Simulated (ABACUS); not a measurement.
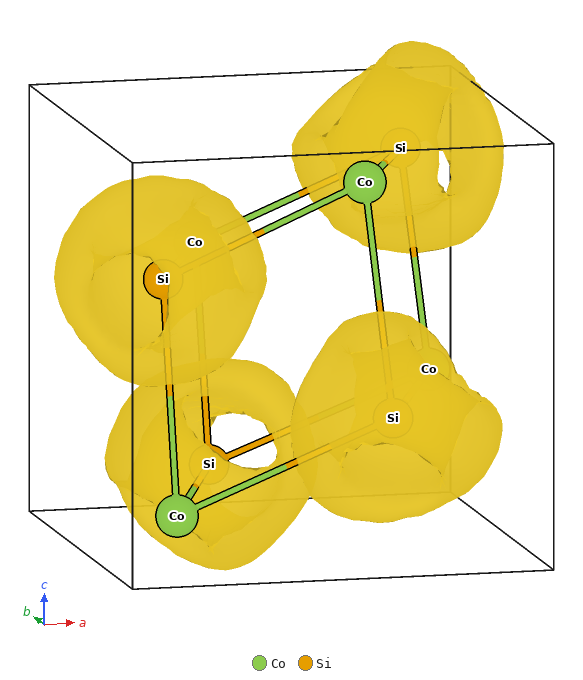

*CoSi. Isosurface of the electron localisation function at 0.6 (yellow), seen slightly off an axis. Core shells and regions of very low density are left out. Sticks mark near contacts.*

Space group P2₁3; spin-polarised, but the moments vanished.

Method: ABACUS 3.10.1, Kohn-Sham DFT of a periodic cell, PBE, PseudoDojo NC SR 0.4.1 PBE standard.

Core electrons are replaced by pseudopotentials, and the valence fields are smoothed inside the atomic spheres.

### Identify the bonds, lone pairs and shells in this picture.

The surface consists of four regions wrapped around Si (the valence shell of each), counted in one cell of 8 atoms. Any copies at cell faces, edges or corners count once. Along the contacts the grid gives the following. Co–Si (2.28 Å): the ELF peaks at about 0.65 in the valence shell of Si, 0.9 Å from its nucleus, and is about 0.45 at the midpoint. Co–Si (2.33 Å): the ELF peaks at about 0.70 in the valence shell of Si, 0.9 Å from its nucleus, and is about 0.50 at the midpoint.

Time and hardware: the PBE single point behind this (8 atoms in its input) needed 2.4 min (wall time) on 4 MPI ranks of Intel Xeon Platinum 8488C (Sapphire Rapids). The command was `OMP_NUM_THREADS=1 mpirun -np 4 abacus > log`. The host was shared with other jobs.
